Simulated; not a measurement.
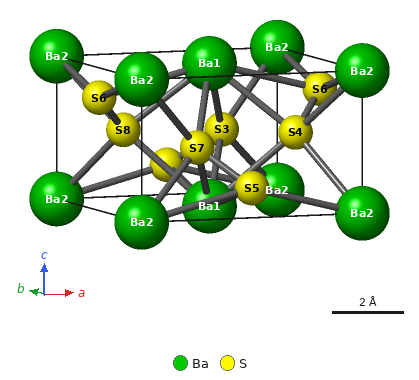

Figure 1. The input geometry of run 1 (ball-and-stick view of the cell of the calculation, seen slightly off an axis; atoms are numbered from 1 in the order of the input). An atom can appear more than once, as a periodic image.

## Two runs on BaS₃

System: BaS₃ (P-42₁m, 8 atoms in the cell).
Method of run 1: DFT, PBE, plane waves, PAW, no spin polarisation.

The structure derives from a Materials Project entry. The geometry comes from this level: r2SCAN (a point of a series of volumes). Text and figures count atoms from 1; the logs count them from 0 in places.

### Input file, run 1
```yaml
crystal:
  lattice:
    - [6.7339315061, 0.0, 0.0]
    - [0.0, 6.7339315061, 0.0]
    - [0.0, 0.0, 4.0888837401]
  atoms:
    - { symbol: Ba, position: [0.5, 0.5, 0.0] }
    - { symbol: Ba, position: [0.0, 0.0, 0.0] }
    - { symbol: S, position: [0.6788690344, 0.8211309656, 0.4743097915] }
    - { symbol: S, position: [0.8211309656, 0.3211309656, 0.5256902085] }
    - { symbol: S, position: [0.5, 0.0, 0.208255052] }
    - { symbol: S, position: [0.0, 0.5, 0.791744948] }
    - { symbol: S, position: [0.3211309656, 0.1788690344, 0.4743097915] }
    - { symbol: S, position: [0.1788690344, 0.6788690344, 0.5256902085] }
kpoints:
  mp_grid: { grid: [2, 2, 2] }
hamiltonian:
  xc: pbe
scf:
  occupations: { method: fermi_dirac, width: 0.02 }
  n_extra_bands: 6
output:
  forces: true
  stress: true
  eigenvalues: true
basis:
  ecutwfc: 260
```

Command:
```bash
dft run input.yaml --threads 2 --pin off --max-ram 3686MiB --backend cpu --events-out ev --progress --plain --runs-dir out
```

Hardware: 2 threads of Arm Neoverse V1, 24 GiB of memory available, shared host.

### Output, shortened to warnings, some set-up lines, iterations and results (run 1)
```
Warning: basis.ecutwfc = 260 eV is below the records' recommended 420 eV, and the density's cutoff is lower with it unless basis.ecutrho_ratio is high enough to keep the records' density cutoff: compare with a run at a higher cutoff
Basis set: ecut = 260 eV, 1795 PW (Γ), exchange–correlation on 72×72×48 points (8 copies of the dense FFT grid, shifted against one another)
Symmetry: 8 space group operations
k-points: 6 of 8
Initial density: superposition of atomic densities (neutral atoms: chi_scale 0, normalization atom), corrected by the library's trained network
[...]
SCF iter   1: F=—  HF=-17319.355825 eV  |F-HF|=—  |Δ(HF+E_count)|=         —  Δρ=3.62e-3  dr2=1.06e-2  ethr=1.77e-3  ⟨swp⟩=9.8  Hψ=1108  notcnv=0
SCF iter   2: F=—  HF=-17319.355542 eV  |F-HF|=—  |Δ(HF+E_count)|=   2.84e-4  Δρ=1.88e-3  dr2=2.82e-3  ethr=1.89e-5  ⟨swp⟩=2.5  Hψ=374  notcnv=0  defer=11
SCF iter   3: F=—  HF=-17319.357743 eV  |F-HF|=—  |Δ(HF+E_count)|=   2.20e-3  Δρ=2.25e-4  dr2=9.31e-5  ethr=5.04e-6  ⟨swp⟩=2.3  Hψ=354  notcnv=0  defer=11
SCF iter   4: F=—  HF=-17319.358534 eV  |F-HF|=—  |Δ(HF+E_count)|=   7.90e-4  Δρ=7.42e-5  dr2=1.15e-5  ethr=1.66e-7  ⟨swp⟩=2.3  Hψ=308  notcnv=0  defer=11
SCF iter   5: F=—  HF=-17319.358543 eV  |F-HF|=—  |Δ(HF+E_count)|=   9.19e-6  Δρ=2.68e-5  dr2=1.67e-6  ethr=2.05e-8  ⟨swp⟩=2.2  Hψ=308  notcnv=0  defer=11
SCF iter   6: F=—  HF=-17319.358544 eV  |F-HF|=—  |Δ(HF+E_count)|=   1.19e-6  Δρ=6.44e-6  dr2=1.03e-7  ethr=2.98e-9  ⟨swp⟩=2.2  Hψ=335  notcnv=0  defer=11
SCF iter   7: F=-17319.358544 eV  HF=-17319.358544 eV  |F-HF|=1.58e-9  |Δ(HF+E_count)|=   1.28e-8  Δρ=1.22e-6  dr2=2.42e-9  ethr=1.79e-10  ⟨swp⟩=8.3  Hψ=757  notcnv=0
SCF 1 converged in 7 iterations: F = -17319.358544 eV  dr2 = 2.42e-9
SCF converged after 7 iterations
Free energy (F): -17319.358544 eV
Harris-Foulkes:  -17319.358544 eV  (|F-HF|=1.58e-9)
Internal energy: -17319.358544 eV  (E = F + TS)
E sigma→0 (E₀):  -17319.358544 eV
Fermi energy:    8.643273 eV
--- Per-component energies (eV) ---
  E_band       = -49.923174
  E_kinetic    = 989.360676
  E_local      = -1109.997702  (includes V_loc(G=0)·N_el)
  E_nonlocal   = 287.305940
  E_hartree    = 344.756417
  E_xc         = -924.714455
  E_vxc        = -803.888447  (∫ρ·V_xc dr)
  E_paw        = -14054.199196  (= ΣΔE_a)
  E_vpaw       = -102.216582  (= ΣTr[D̂ρ^β])
  E_aug_tail   = 0.000020  (compensation charges beyond the density's cutoff)
  E_ewald      = -2851.870244
  E_smearing   = -0.000000  (= −TS)
  E_closure    = 0.000000  (closes the sum)
  Σ components = -17319.358544   (vs F -17319.358544, Δ=0.00e0)
--- Forces (eV/Å), atoms counted from 1 ---
  atom   1  Ba     0.00000000     0.00000000     0.00000000
  atom   2  Ba    -0.00000000     0.00000000    -0.00000000
  atom   3  S      0.51354280    -0.51354280     0.59247688
  atom   4  S     -0.51354280    -0.51354280    -0.59247688
  atom   5  S      0.00000000     0.00000000    -1.11506925
  atom   6  S     -0.00000000     0.00000000     1.11506925
  atom   7  S     -0.51354280     0.51354280     0.59247688
  atom   8  S      0.51354280     0.51354280    -0.59247688
  max |Σ_I F_I| component: 1.11e-16 eV/Å
--- Stress (GPa, compression-positive) ---
        6.102466       0.000000      -0.000000
        0.000000       6.102466      -0.000000
       -0.000000      -0.000000       5.729356
  P = ⅓ Tr σ = 5.9781 GPa (59.781 kbar)
```

The input of run 2 differs as follows (lines with − go, lines with + come):
```diff
-    - [6.7339315061, 0.0, 0.0]
-    - [0.0, 6.7339315061, 0.0]
-    - [0.0, 0.0, 4.0888837401]
+    - [7.1036355292, 0.0, 0.0]
+    - [0.0, 7.1036355292, 0.0]
+    - [0.0, 0.0, 4.313370248]
```

Predict how the results change.

With the same functional and potentials, run 2 lies 27.3 meV per atom lower. The gap on the mesh goes from 1.48 to 1.39 eV. The pressure goes from 5.98 to −2.64 GPa. The largest force goes from 1.115 to 0.500 eV/Å. The volume per atom goes from 23.18 to 27.21 Å³. The SCF takes 6 iterations against 7. The plane waves at Γ go from 1795 to 2063.

### Output, shortened to warnings, some set-up lines, iterations and results (run 2)
```
Warning: basis.ecutwfc = 260 eV is below the records' recommended 420 eV, and the density's cutoff is lower with it unless basis.ecutrho_ratio is high enough to keep the records' density cutoff: compare with a run at a higher cutoff
Basis set: ecut = 260 eV, 2063 PW (Γ), exchange–correlation on 80×80×48 points (8 copies of the dense FFT grid, shifted against one another)
Symmetry: 8 space group operations
k-points: 6 of 8
Initial density: superposition of atomic densities (neutral atoms: chi_scale 0, normalization atom), corrected by the library's trained network
[...]
SCF iter   1: F=—  HF=-17319.572894 eV  |F-HF|=—  |Δ(HF+E_count)|=         —  Δρ=3.18e-3  dr2=1.11e-2  ethr=1.77e-3  ⟨swp⟩=10.3  Hψ=1124  notcnv=0
SCF iter   2: F=—  HF=-17319.575230 eV  |F-HF|=—  |Δ(HF+E_count)|=   2.34e-3  Δρ=1.61e-3  dr2=2.20e-3  ethr=1.99e-5  ⟨swp⟩=2.2  Hψ=342  notcnv=0  defer=11
SCF iter   3: F=—  HF=-17319.577246 eV  |F-HF|=—  |Δ(HF+E_count)|=   2.02e-3  Δρ=2.99e-4  dr2=1.47e-4  ethr=3.93e-6  ⟨swp⟩=3.0  Hψ=367  notcnv=0  defer=11
SCF iter   4: F=—  HF=-17319.577375 eV  |F-HF|=—  |Δ(HF+E_count)|=   1.29e-4  Δρ=7.03e-5  dr2=1.10e-5  ethr=2.63e-7  ⟨swp⟩=2.2  Hψ=289  notcnv=0  defer=11
SCF iter   5: F=—  HF=-17319.577078 eV  |F-HF|=—  |Δ(HF+E_count)|=   2.97e-4  Δρ=1.89e-5  dr2=8.54e-7  ethr=1.97e-8  ⟨swp⟩=2.3  Hψ=335  notcnv=0  defer=11
SCF iter   6: F=-17319.577078 eV  HF=-17319.577078 eV  |F-HF|=1.67e-8  |Δ(HF+E_count)|=   5.28e-7  Δρ=4.72e-6  dr2=7.19e-8  ethr=1.79e-10  ⟨swp⟩=9.0  Hψ=886  notcnv=0
SCF 1 converged in 6 iterations: F = -17319.577078 eV  dr2 = 7.19e-8
SCF converged after 6 iterations
Free energy (F): -17319.577078 eV
Harris-Foulkes:  -17319.577078 eV  (|F-HF|=1.67e-8)
Internal energy: -17319.577078 eV  (E = F + TS)
E sigma→0 (E₀):  -17319.577078 eV
Fermi energy:    6.722452 eV
--- Per-component energies (eV) ---
  E_band       = -141.087558
  E_kinetic    = 969.259770
  E_local      = -1300.941872  (includes V_loc(G=0)·N_el)
  E_nonlocal   = 285.991891
  E_hartree    = 399.580524
  E_xc         = -916.828862
  E_vxc        = -793.146649  (∫ρ·V_xc dr)
  E_paw        = -14053.192006  (= ΣΔE_a)
  E_vpaw       = -101.412055  (= ΣTr[D̂ρ^β])
  E_aug_tail   = 0.000015  (compensation charges beyond the density's cutoff)
  E_ewald      = -2703.446539
  E_smearing   = -0.000000  (= −TS)
  E_closure    = -0.000000  (closes the sum)
  Σ components = -17319.577078   (vs F -17319.577078, Δ=0.00e0)
--- Forces (eV/Å), atoms counted from 1 ---
  atom   1  Ba     0.00000000    -0.00000000     0.00000000
  atom   2  Ba    -0.00000000    -0.00000000     0.00000000
  atom   3  S     -0.25297909     0.25297909    -0.32159337
  atom   4  S      0.25297909     0.25297909     0.32159337
  atom   5  S     -0.00000000     0.00000000     0.50006030
  atom   6  S      0.00000000     0.00000000    -0.50006030
  atom   7  S      0.25297909    -0.25297909    -0.32159337
  atom   8  S     -0.25297909    -0.25297909     0.32159337
  max |Σ_I F_I| component: 5.55e-17 eV/Å
--- Stress (GPa, compression-positive) ---
       -2.629480       0.000000       0.000000
        0.000000      -2.629480      -0.000000
        0.000000      -0.000000      -2.675852
  P = ⅓ Tr σ = -2.6449 GPa (-26.449 kbar)
```

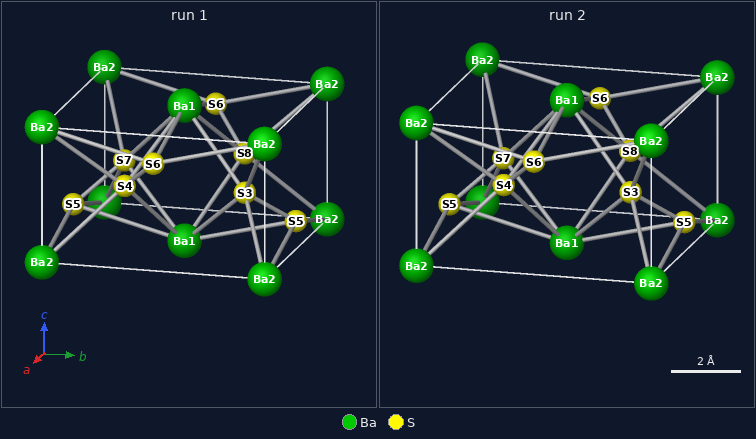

Figure 2. The two input geometries at one scale (ball-and-stick view of the cell of the calculation, seen slightly off an axis). No atom moves by more than 0.005 Å relative to the cell. The drawn cell changes as follows: a = b 6.734 → 7.104 Å (+5.5 %), c 4.089 → 4.313 Å (+5.5 %); the volume changes by +17.4 %. Among the contacts that change: Ba1–S5 3.473 → 3.664 Å, Ba1–S3 3.278 → 3.458 Å, S3–S5 2.021 → 2.132 Å.

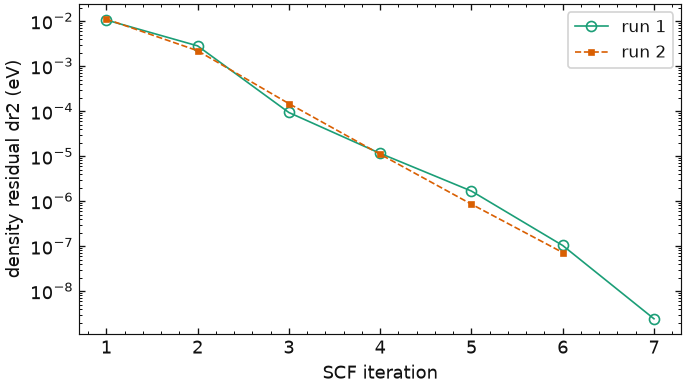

Figure 3. Convergence of the two runs: density residual dr2 against the SCF iteration. Run 1 takes 7 iterations in all, and run 2 takes 6.

### The two runs side by side

```tsv
quantity	run 1	run 2
outcome	converged	converged
free energy per atom (eV)	−2164.9198	−2164.9471
gap on the mesh (eV)	1.48	1.39
pressure (GPa)	5.98	−2.64
volume per atom (Å³)	23.18	27.21
largest force (eV/Å)	1.115	0.500
SCF iterations	7	6
irreducible k-points	6	6
plane waves at Γ	1795	2063
wall time (shared host)	0.87 s	0.92 s
```

For both runs: Warnings: the cutoff is below the recommended one. So coarse a mesh can miss the band edges, so the true gap of this method can be much smaller, or zero. The k-point mesh is coarse for a cell of this size, so the results may not be converged.
